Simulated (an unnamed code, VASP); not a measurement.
## Ga2Cu in two plane-wave programs

Aim: how closely do two programs agree when they are given the same cell, functional and k mesh?

Calculated with the unnamed code; plane waves, with VASP 6.6.1 beside it; relaxation of cell and atoms at PBEsol.

## Step 1: The structure

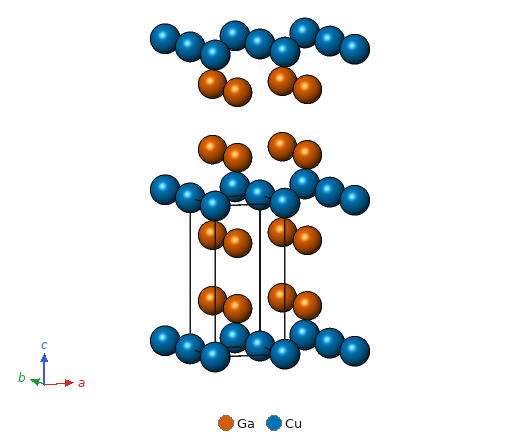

The cell as given, slightly off an axis (gallium orange, copper blue). 2×2×2 cells are drawn. Some periodic images of atoms are drawn too.

## Step 2: unnamed code: relaxation of cell and atoms, PBEsol

The unnamed code runs on its default PAW (the set named soft_2) files.

The relaxed volume is the usual yardstick between codes: its relative difference is about their pressure difference at one cell divided by the bulk modulus.

Contents of input.yaml:

```yaml
crystal:
  lattice:
    - [2.8052554314, 0.0, 0.0]
    - [0.0, 2.8052554314, 0.0]
    - [0.0, 0.0, 5.7538976401]
  atoms:
    - { symbol: Ga, position: [0.5, 0.5, 0.7164922729] }
    - { symbol: Ga, position: [0.5, 0.5, 0.2835077271] }
    - { symbol: Cu, position: [0.0, 0.0, 0.0] }
hamiltonian:
  xc: pbesol
  pseudopotentials: { kind: paw }
kpoints:
  mp_grid: { grid: [16, 16, 8] }
scf:
  occupations: { method: methfessel_paxton, width: 0.15 }
relax:
  f_tol: 0.01
  max_steps: 60
  cell: { stress_tol: 0.05 }
output:
  forces: true
  stress: true
  write_density: true
  write_potential: true
  elf: true
  volumetric_format: npy
```

The run is started by

```console
> dft run input.yaml --threads 4 --pin off --max-ram 9216MiB --backend cpu --events-out ev --progress --plain --runs-dir out
```

Numbers of over 12 decimals in the logs are rounded to 6 here.

Output:

```text
Engine: dft, aarch64-unknown-linux-gnu
Pseudopotentials: kind: paw
Pseudopotential: Ga, paw, valence charge 13, recommended cutoff 420 eV (normal), Ga.paw
Pseudopotential: Cu, paw, valence charge 19, recommended cutoff 420 eV (normal), Cu.paw
Functional definition: PBEsol
  exchange = pbesol_x
  correlation = pbesol_c
Crystal: 3 atoms, lattice volume = 45.280 Å³
Basis set: ecut = 420 eV, 911 PW (Γ), exchange–correlation on 40×40×80 points (8 copies of the dense FFT grid, shifted against one another)
Bands: 27, of which v1, the nominal top of the filled ones, is band 23 counted from 1 (22 counted from 0)
Symmetry: 16 space group operations
Space group: P4/mmm (ITA 123), of the structure as read, at distance tolerance 3.6e-5 Å
k-points: 225 of 2048
Non-local potential: Ga, projectors of the file, l = 0: 2, l = 1: 2, l = 2: 3, l = 3: 1
Non-local potential: Cu, projectors of the file, l = 0: 3, l = 1: 2, l = 2: 3, l = 3: 1
PAW form: soft (Blöchl's): semilocal exchange-correlation on the pseudo side does not see the compensation charge
PAW frozen core: Ga, regenerated for the run's functional, and the local potential with it (the file was generated under x = pbe(κ = 0.804, μ = 0.219515), c = pbe(β = 0.066725))
PAW frozen core: Cu, regenerated for the run's functional, and the local potential with it (the file was generated under x = pbe(κ = 0.804, μ = 0.219515), c = pbe(β = 0.066725))
PAW one-centre angular grid: Ga, 590 points (default); XC on 64 Gauss nodes
PAW one-centre angular grid: Cu, 590 points (default); XC on 64 Gauss nodes
Initial density: superposition of atomic densities (neutral atoms: chi_scale 0, normalization atom), corrected by the library's trained network
Initial wavefunctions: pseudopotential atomic-orbital guess
Functional: x = pbesol(κ = 0.804, μ = 0.123457), c = pbesol(β = 0.046)
SCF iter   1: F=—  HF=-14075.494027 eV  |F-HF|=—  |Δ(HF+E_count)|=         —  Δρ=1.17e-2  dr2=3.66e-2  ethr=1.77e-3  ⟨swp⟩=4.5  Hψ=21272  notcnv=0
preconditioner: auto → Kerker (q_TF=auto, 2.725 Å⁻¹)  [metal: Δε(μ)=0.003 eV  Ē_g=14.466 eV  σ=0.150 eV  W_gap=0.01  n_scr=16 (ndim 8)  ℏωp=33.6 eV  f_vac=0.008  D(μ)=1.07/eV (n_scr^D=2)]
SCF iter   2: F=—  HF=-14075.487241 eV  |F-HF|=—  |Δ(HF+E_count)|=   6.79e-3  S|Δr|=    0.00e0  Δρ=1.30e-3  dr2=7.60e-4  ethr=8.12e-5  ⟨swp⟩=2.1  Hψ=9961  notcnv=0  defer=4
SCF iter   3: F=—  HF=-14075.486830 eV  |F-HF|=—  |Δ(HF+E_count)|=   4.11e-4  S|Δr|=    0.00e0  Δρ=1.42e-3  dr2=8.37e-4  ethr=1.69e-6  ⟨swp⟩=2.4  Hψ=10956  notcnv=0  defer=4
SCF iter   4: F=—  HF=-14075.486634 eV  |F-HF|=—  |Δ(HF+E_count)|=   1.96e-4  S|Δr|=    0.00e0  Δρ=3.22e-4  dr2=7.35e-5  ethr=1.69e-6  ⟨swp⟩=2.1  Hψ=7488  notcnv=0  defer=4
SCF iter   5: F=—  HF=-14075.486631 eV  |F-HF|=—  |Δ(HF+E_count)|=   3.10e-6  S|Δr|=    0.00e0  Δρ=1.48e-4  dr2=1.11e-5  ethr=1.63e-7  ⟨swp⟩=2.3  Hψ=10284  notcnv=0  defer=8
SCF iter   6: F=—  HF=-14075.486627 eV  |F-HF|=—  |Δ(HF+E_count)|=   4.13e-6  S|Δr|=    0.00e0  Δρ=7.09e-5  dr2=3.04e-6  ethr=2.46e-8  ⟨swp⟩=2.0  Hψ=10161  notcnv=0  defer=7
SCF iter   7: F=—  HF=-14075.486627 eV  |F-HF|=—  |Δ(HF+E_count)|=   1.59e-7  S|Δr|=    0.00e0  Δρ=2.91e-5  dr2=1.06e-6  ethr=6.76e-9  ⟨swp⟩=2.2  Hψ=9458  notcnv=0  defer=7
SCF iter   8: F=-14075.486627 eV  HF=-14075.486627 eV  |F-HF|=8.45e-8  |Δ(HF+E_count)|=   1.42e-7  S|Δr|=    0.00e0  Δρ=7.58e-6  dr2=8.32e-8  ethr=2.22e-10  ⟨swp⟩=6.0  Hψ=40605  notcnv=0
SCF 1 converged in 8 iterations: F = -14075.486627 eV  dr2 = 8.32e-8
  greatest PAW one-centre occupation: 1.000 electrons in one spin orbital (limit 2), on the Cu atom at site 2 (counted from 0), in its partial waves of l = 0
relax step   1: F+E_penalty+E_count = -14075.48662706 eV  Δ(F+E_penalty+E_count) = +0.000e0 eV  max|allowed force component| = 1.866e-2 eV/Å  Δτ_max = 0.0000 Å  P = -0.310 GPa  Ω = 45.280 Å³  (8 SCF iters, dr2 threshold 1.00e-7 eV, accepted)
[...]
relax step   2: F+E_penalty+E_count = -14075.48681005 eV  Δ(F+E_penalty+E_count) = -1.830e-4 eV  max|allowed force component| = 7.459e-3 eV/Å  Δτ_max = 0.0007 Å  P = -0.116 GPa  Ω = 45.193 Å³  energy of the carried Pulay correction = +3.375e-5 eV  (4 SCF iters, dr2 threshold 3.00e-7 eV, accepted)
[...]
relax step   3: F+E_penalty+E_count = -14075.48686023 eV  Δ(F+E_penalty+E_count) = -5.019e-5 eV  max|allowed force component| = 2.387e-4 eV/Å  Δτ_max = 0.0007 Å  P = +0.004 GPa  Ω = 45.144 Å³  energy of the carried Pulay correction = +5.295e-5 eV  (5 SCF iters, dr2 threshold 8.23e-8 eV, accepted)
[...]
relax step   4: F+E_penalty+E_count = -14075.48680425 eV  Δ(F+E_penalty+E_count) = +5.598e-5 eV  max|allowed force component| = 2.578e-4 eV/Å  Δτ_max = 0.0000 Å  P = +0.005 GPa  Ω = 45.144 Å³  stress off target by 6.65e-3 GPa  SCF on the basis re-selected at this cell (its energy is not comparable with the rows above)  (6 SCF iters)
basis re-selected at this cell: Δ(F+E_penalty+E_count) = +5.598e-5 eV, ΔP = +0.001 GPa vs the last step (what re-selecting the basis moved, of the pressure what is left beyond the Pulay correction that the steps carried, after the strain that the cell walked since its last selection, with what the two solves' SCF thresholds leave and, on support functions, any second-order correction that the steps lacked; it is no m [...]
SCF converged after 6 iterations
Stability not checked: this state was not tested for a lower state beside it, because cold or Methfessel-Paxton smearing, or corrected tetrahedra, fill the levels in a way that the test cannot read (fill_not_monotonic; see scf.lower_state_search)
Free energy (F): -14075.486804 eV
Harris-Foulkes:  -14075.486804 eV  (|F-HF|=3.64e-12)
Internal energy: -14075.485852 eV  (E = F + TS)
E sigma→0 (E₀):  -14075.486566 eV
Entropy (-TS):   -0.000953 eV (-0.318 meV/atom)
Fermi energy:    12.731361 eV
--- Per-component energies (eV) ---
  E_band       = -448.685111
  E_kinetic    = 532.903002
  E_local      = -8626.538368  (includes V_loc(G=0)·N_el)
  E_nonlocal   = 1240.029976
  E_hartree    = 3952.220894
  E_xc         = -227.893484
  E_vxc        = -233.896260  (∫ρ·V_xc dr)
  E_paw        = -5521.616778  (= ΣΔE_a)
  E_vpaw       = -1265.625423  (= ΣTr[D̂ρ^β])
  E_aug_tail   = -0.000052  (compensation charges beyond the density's cutoff)
  E_ewald      = -5426.523199
  E_core_change = 1.932158  (= ΣΔE_core)
  E_smearing   = -0.000953  (= −TS)
  E_closure    = 0.000000  (closes the sum)
  Σ components = -14075.486804   (vs F -14075.486804, Δ=0.00e0)
--- Forces (eV/Å), atoms counted from 1 ---
  atom   1  Ga     0.00000000     0.00000000     0.00025779
  atom   2  Ga     0.00000000     0.00000000    -0.00025779
  atom   3  Cu     0.00000000    -0.00000000     0.00000000
  max |Σ_I F_I| component: 4.93e-31 eV/Å
--- Stress (GPa, compression-positive) ---
        0.006651       0.000000       0.000000
        0.000000       0.006651       0.000000
        0.000000       0.000000       0.002640
  P = ⅓ Tr σ = 0.0053 GPa (0.053 kbar)
--- Band table (eV; the first three rows and the last of 225) ---
  k-point 0: bands = [... 19 lower, 9.2304, 9.3498, 9.5904, 19.0293, 19.3279, 19.3279, 22.3281, 23.3481]
  k-point 1: bands = [... 19 lower, 9.2293, 9.4395, 9.5904, 17.9929, 19.4144, 19.4144, 23.0934, 23.0934]
  k-point 2: bands = [... 19 lower, 9.2267, 9.5904, 9.8228, 16.2545, 19.6677, 19.6677, 22.3322, 22.3322]
  k-point 224: bands = [... 19 lower, 10.6428, 11.4479, 11.4479, 13.0606, 13.0606, 13.7440, 15.5899, 16.0588]
--- Relaxed structure (3 steps of the walk, 3 accepted, 1 SCFs on fresh bases) ---
  F+E_penalty+E_count = -14075.48680425 eV   max|allowed force component| = 2.578e-4 eV/Å   (the final SCF, on the basis selected at the relaxed cell)
  cell:  # Å, volume = 45.1440 Å³
    - [2.803879, 0, 0.0]
    - [0, 2.803879, 0.0]
    - [0.0, 0.0, 5.742241]
  atoms:
    - { symbol: Ga, position: [0.5, 0.5, 0.716736] }
    - { symbol: Ga, position: [0.5, 0.5, 0.283263550402] }
    - { symbol: Cu, position: [0, 0, 0.0] }
```

Elapsed: 13 s, on 4 threads of Arm Neoverse V2, shared host; peak memory 0.54 GiB.

## Step 3: VASP: relaxation of cell and atoms, PBEsol

The same cell, functional, mesh and smearing now go to VASP, with its own data sets and cutoff.

Lines of VASP's logs that name or quote its potential files are left out.

Contents of INCAR:

```
SYSTEM = Ga2Cu
PREC = Accurate
ENCUT = 520
EDIFF = 1E-07
NELM = 100
ISMEAR = 1
SIGMA = 0.15
LREAL = .FALSE.
ALGO = Normal
GGA = PS
NBANDS = 24
LASPH = .TRUE.
LORBIT = 11
LWAVE = .FALSE.
LCHARG = .FALSE.
KPAR = 4
IBRION = 2
NSW = 50
ISIF = 3
EDIFFG = -0.005
```

Contents of POSCAR:

```
Ga2Cu
1.0
    2.8052554314      0.0000000000      0.0000000000
    0.0000000000      2.8052554314      0.0000000000
    0.0000000000      0.0000000000      5.7538976401
Ga Cu
2 1
Direct
    0.5000000000      0.5000000000      0.7164922729
    0.5000000000      0.5000000000      0.2835077271
    0.0000000000      0.0000000000      0.0000000000
```

Contents of KPOINTS:

```
Automatic mesh
0
Gamma
16 16 8
0 0 0
```

Potentials, in the order of the species: Ga_d and Cu (PBE family, release 64).

The run is started by

```console
> mpirun -np 4 vasp_std
```

Output:

```text
[banner, memory and clock lines left out]
running    4 mpi-ranks, on    1 nodes
 distrk:  each k-point on    1 cores,    4 groups
 distr:  one band on    1 cores,    1 groups

 POSCAR found type information on POSCAR GaCu
 POSCAR found :  2 types and       3 ions
|                                                                             |
|               ----> ADVICE to this user running VASP <----                  |
|                                                                             |
|     You enforced a specific xc type in the INCAR file but a different       |
|     [... a line on the potential file left out ...]
|     I HOPE YOU KNOW WHAT YOU ARE DOING!                                     |
|                                                                             |

 LDA part: xc-table for (Slater+PW92), standard interpolation
 POSCAR, INCAR and KPOINTS ok, starting setup
 FFT: planning ... GRIDC
 FFT: planning ... GRID_SOFT
 FFT: planning ... GRID
 WAVECAR not read
 entering main loop
       N       E                     dE             d eps       ncg     rms          rms(c)
DAV:   1     0.225628689122E+03    0.22563E+03   -0.18076E+04 11432   0.293E+03
DAV:   2     0.746389200157E+01   -0.21816E+03   -0.21261E+03 11088   0.464E+02
DAV:   3    -0.129408073769E+02   -0.20405E+02   -0.20210E+02 12784   0.137E+02
DAV:   4    -0.132982572194E+02   -0.35745E+00   -0.35694E+00 12432   0.197E+01
DAV:   5    -0.133091755962E+02   -0.10918E-01   -0.10918E-01 14792   0.360E+00    0.128E+01
DAV:   6    -0.147593565419E+02   -0.14502E+01   -0.40862E+01 13712   0.128E+02    0.106E+01
DAV:   7    -0.114189955440E+02    0.33404E+01   -0.97922E+00 14608   0.703E+01    0.225E+00
DAV:   8    -0.114063224322E+02    0.12673E-01   -0.22414E+00 15816   0.268E+01    0.247E+00
DAV:   9    -0.113192595194E+02    0.87063E-01   -0.47529E-01 14720   0.129E+01    0.138E-01
DAV:  10    -0.113204688406E+02   -0.12093E-02   -0.18657E-02 12920   0.119E+00    0.763E-02
DAV:  11    -0.113204156491E+02    0.53191E-04   -0.66867E-04 17088   0.328E-01    0.264E-02
DAV:  12    -0.113204087286E+02    0.69205E-05   -0.75250E-05 16480   0.144E-01    0.567E-03
DAV:  13    -0.113204095184E+02   -0.78975E-06   -0.78079E-06 12512   0.315E-02    0.293E-03
DAV:  14    -0.113204094244E+02    0.93938E-07   -0.31682E-07 11304   0.116E-02
   1 F= -.11320409E+02 E0= -.11320086E+02  d E =-.113204E+02
 curvature:   0.00 expect dE= 0.000E+00 dE for cont linesearch  0.000E+00
 trial: gam= 0.00000 g(F)=  0.263E-06 g(S)=  0.146E-04 ort = 0.000E+00 (trialstep = 0.100E+01)
 search vector abs. value=  0.149E-04
 bond charge predicted
       N       E                     dE             d eps       ncg     rms          rms(c)
DAV:   1    -0.113207494131E+02   -0.33989E-03   -0.46908E-03 11336   0.130E+00    0.135E-01
DAV:   2    -0.113205906626E+02    0.15875E-03   -0.23140E-03 11648   0.107E+00    0.839E-02
DAV:   3    -0.113204351303E+02    0.15553E-03   -0.80531E-04 14136   0.623E-01    0.391E-02
DAV:   4    -0.113204057064E+02    0.29424E-04   -0.46362E-05 14192   0.131E-01    0.851E-03
DAV:   5    -0.113204030385E+02    0.26679E-05   -0.61465E-06 15360   0.413E-02    0.148E-03
DAV:   6    -0.113204029912E+02    0.47369E-07   -0.44554E-07 11800   0.113E-02
   2 F= -.11320403E+02 E0= -.11320075E+02  d E =0.643325E-05
 trial-energy change:    0.000006  1 .order    0.000000   -0.000015    0.000015
 step:   0.2577(harm=  0.4910)  dis= 0.00002  next Energy=   -11.320411 (dE=-0.181E-05)
 bond charge predicted
       N       E                     dE             d eps       ncg     rms          rms(c)
DAV:   1    -0.113206013740E+02   -0.19834E-03   -0.26027E-03 11248   0.968E-01    0.101E-01
DAV:   2    -0.113205122240E+02    0.89150E-04   -0.12719E-03 11552   0.792E-01    0.623E-02
DAV:   3    -0.113204274178E+02    0.84806E-04   -0.44448E-04 14168   0.462E-01    0.291E-02
DAV:   4    -0.113204107750E+02    0.16643E-04   -0.25785E-05 13928   0.992E-02    0.627E-03
DAV:   5    -0.113204092050E+02    0.15700E-05   -0.33803E-06 15320   0.300E-02    0.105E-03
DAV:   6    -0.113204092284E+02   -0.23426E-07   -0.20577E-07  8888   0.804E-03
   3 F= -.11320409E+02 E0= -.11320085E+02  d E =0.195962E-06
 curvature:  -0.19 expect dE=-0.712E-06 dE for cont linesearch -0.535E-07
 trial: gam= 0.00000 g(F)=  0.630E-06 g(S)=  0.304E-05 ort =-0.203E-05 (trialstep = 0.852E+00)
 search vector abs. value=  0.367E-05
 reached required accuracy - stopping structural energy minimisation
```

Parts of OUTCAR (step 3):

```text
ion  position               nearest neighbor table
   1  0.500  0.500  0.716-   2 2.49   3 2.57   3 2.57   3 2.57   3 2.57
   2  0.500  0.500  0.284-   1 2.49   3 2.57   3 2.57   3 2.57   3 2.57
   3  0.000  0.000  0.000-   1 2.57   2 2.57   1 2.57   2 2.57   1 2.57   2 2.57   1 2.57   2 2.57

  LATTYP: Found a simple tetragonal cell.
 ALAT       =     2.8052554314
 C/A-ratio  =     2.0511136261

 Subroutine GETGRP returns: Found 16 space group operations
 (whereof 16 operations were pure point group operations)

The static configuration has the point symmetry D_4h.

 Found    225 irreducible k-points:

   k-points           NKPTS =    225   k-points in BZ     NKDIM =    225   number of bands    NBANDS=     24

   dimension x,y,z NGX =    24 NGY =   24 NGZ =   48
   dimension x,y,z NGXF=    48 NGYF=   48 NGZF=   96

   ENCUT  =  520.0 eV  38.22 Ry    6.18 a.u.   5.22  5.22 10.70*2*pi/ulx,y,z

   NELECT =      37.0000    total number of electrons

 k-points in reciprocal lattice and weights: Automatic mesh
   0.00000000  0.00000000  0.00000000       0.000
   0.06250000  0.00000000  0.00000000       0.002
   0.12500000  0.00000000  0.00000000       0.002
   0.18750000  0.00000000  0.00000000       0.002
   0.25000000  0.00000000  0.00000000       0.002
   0.31250000  0.00000000  0.00000000       0.002
   0.37500000  0.00000000  0.00000000       0.002
   0.43750000  0.00000000  0.00000000       0.002
   0.50000000  0.00000000  0.00000000       0.001
[...]
0.50000000  0.43750000  0.50000000       0.002
   0.50000000  0.50000000  0.50000000       0.000

 average (electrostatic) potential at core
       1 -63.3806       2 -63.3806       3 -65.0909

 E-fermi :   6.8103

 k-point     1 :       0.0000    0.0000    0.0000
  band No.  band energies     occupation
    ...
     14       2.4622      2.00000
     15       3.3006      2.00000
     16       3.3006      2.00000
     17       3.4180      2.00000
     18       3.6543      2.00000
     19      13.0880      0.00000
     20      13.4389      0.00000
     21      13.4389      0.00000
     22      16.3909      0.00000
     23      17.4910      0.00000
    ...

 k-point     2 :       0.0625    0.0000    0.0000
  band No.  band energies     occupation
    ...
     14       2.4764      2.00000
     15       3.2984      2.00000
     16       3.3053      2.00000
     17       3.4270      2.00000
     18       3.6358      2.00000
     19      12.4998      0.00000
     20      13.1775      0.00000
     21      13.5329      0.00000
     22      16.3908      0.00000
     23      16.4360      0.00000
    ...

 k-point     3 :       0.1250    0.0000    0.0000
  band No.  band energies     occupation
    ...
     14       2.5155      2.00000
     15       3.2961      2.00000
     16       3.3188      2.00000
     17       3.4524      2.00000
     18       3.5839      2.00000
     19      10.7482      0.00000
     20      13.4370      0.00000
     21      13.8112      0.00000
     22      14.5286      0.00000
     23      16.3537      0.00000
    ...

  Total        0.0009885      0.0009885      0.0136840      0.0000000      0.0000000      0.0000000
  in kB        0.0349842      0.0349842      0.4842903      0.0000000      0.0000000      0.0000000
  external PRESSURE =       0.1847529 kB  Pullay stress =       0.0000000 kB

  energy-cutoff  :      520.00
  volume of cell :       45.27
      direct lattice vectors                 reciprocal lattice vectors
     2.805016631  0.000000000  0.000000000     0.356504125 -0.000000000  0.000000000
     0.000000000  2.805016631  0.000000000     0.000000000  0.356504125  0.000000000
    -0.000000000  0.000000000  5.753704580    -0.000000000 -0.000000000  0.173801068

 POSITION                                       TOTAL-FORCE (eV/Angst)
 -----------------------------------------------------------------------------------
      1.40251      1.40251      4.12246         0.000000      0.000000     -0.002556
      1.40251      1.40251      1.63124        -0.000000     -0.000000      0.002556
      0.00000      0.00000      0.00000        -0.000000      0.000000      0.000000
 -----------------------------------------------------------------------------------
    total drift:                                0.000000     -0.000000      0.000000

  FREE ENERGIE OF THE ION-ELECTRON SYSTEM (eV)
  ---------------------------------------------------
  free  energy   TOTEN  =       -11.3204092284 eV

  energy  without entropy=      -11.3194371994  energy(sigma->0) =      -11.32008522

 reached required accuracy - stopping structural energy minimisation

 total charge
# of ion       s       p       d       tot
------------------------------------------
    1        0.926   0.758   9.978  11.662
    2        0.926   0.758   9.978  11.662
    3        0.442   0.442   9.158  10.042
--------------------------------------------------
tot          2.294   1.957  29.115  33.366

[... 3 further parts left out ...]
```

## Step 4: Differences

Known differences besides the PAW data sets themselves: both relaxations stop at a tolerance, which leaves soft axes loose, and VASP keeps its plane-wave basis; the data sets hold 45 valence electrons in the unnamed code (default PAW (the set named soft_2) files) and 37 in VASP; the cutoff is 420 eV in the unnamed code and 520 eV in VASP; the unnamed code makes its cores anew for this functional, VASP keeps those of its PBE data sets; the unnamed code adds a Pulay correction to the stress that steers its cell, VASP none. Total energies have different zeros and are not compared.

The two programs side by side:

```csv
quantity,unnamed code,VASP,difference
volume (Å³),45.14,45.27,-0.28 %
"edge a after relaxation, in the typed setting (Å)",2.804,2.805,-0.04 %
"edge c after relaxation, in the typed setting (Å)",5.742,5.754,-0.20 %
```

The walks stopped with 0.01 GPa left in the unnamed code and 0.02 GPa in VASP; each walk ends within a tolerance, so the volume difference is uncertain by about these residues over the bulk modulus, most in soft cells.

## Step 5: Summary of results

```json
{
 "difference in volume (relaxation of cell and atoms, PBEsol)": "-0.28 %"
}
```

In words: The difference in volume is -0.28 % (relaxation of cell and atoms, PBEsol), within the 1.2 % picked in this series as the mark of a large difference, as far as the stopping tolerances let one tell. Differences of this kind measure data sets and numerical settings, not the functional's error against experiment.

[Lines on the potential files, build, host, timing and source positions are cut from VASP's logs without a mark.]

[Logs are printed without paths, hosts, clocks, repeated set-up lines and the standing remarks that a program may print on its own settings, such as how far it seeks lower states.]

[Hosts, paths, dates, database ids (printed as entryN), source tags and the programs' standing remarks are cut or masked in the printed files.]
